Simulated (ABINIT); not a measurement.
# Electron bands of Ag₃SI

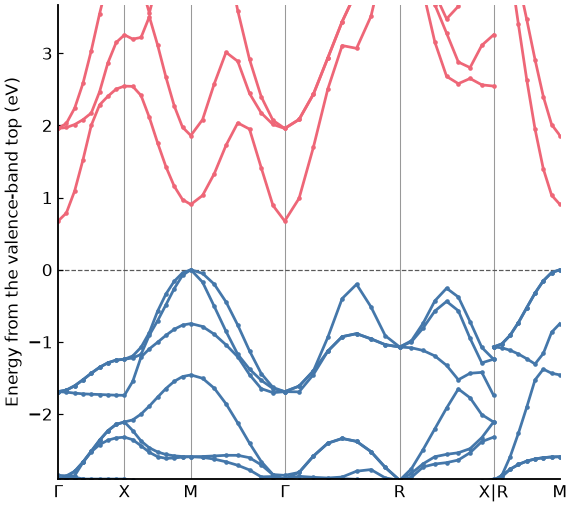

Ag₃SI (space group Pm3̄m, No. 221); a = 4.890 Å. The bands below were calculated in ABINIT with the PBEsol functional (a plane-wave cutoff of 1007 eV). Dots are the computed points. Zero is the top of the valence band.

Along this path the valence-band top lies at M and the conduction-band bottom at Γ. The gap between them is 0.67 eV and indirect; the smallest vertical gap is 0.90 eV, at M. The run leaves out spin–orbit coupling, which for I splits and shifts bands noticeably.

Wall times in the study that this comes from, which may hold more runs than are used here (ABINIT, PBEsol, Ag3SI, 5 atoms, cutoff 37 Ha), all on 4 MPI ranks of Arm Neoverse V2, shared host:

| run | k-mesh | wall time |
| --- | --- | --- |
| SCF | 4×4×4 | 59 s |
| bands | – | 2 min |

Each time is that of one step. Some steps read the files of earlier runs, which need not all be listed here.
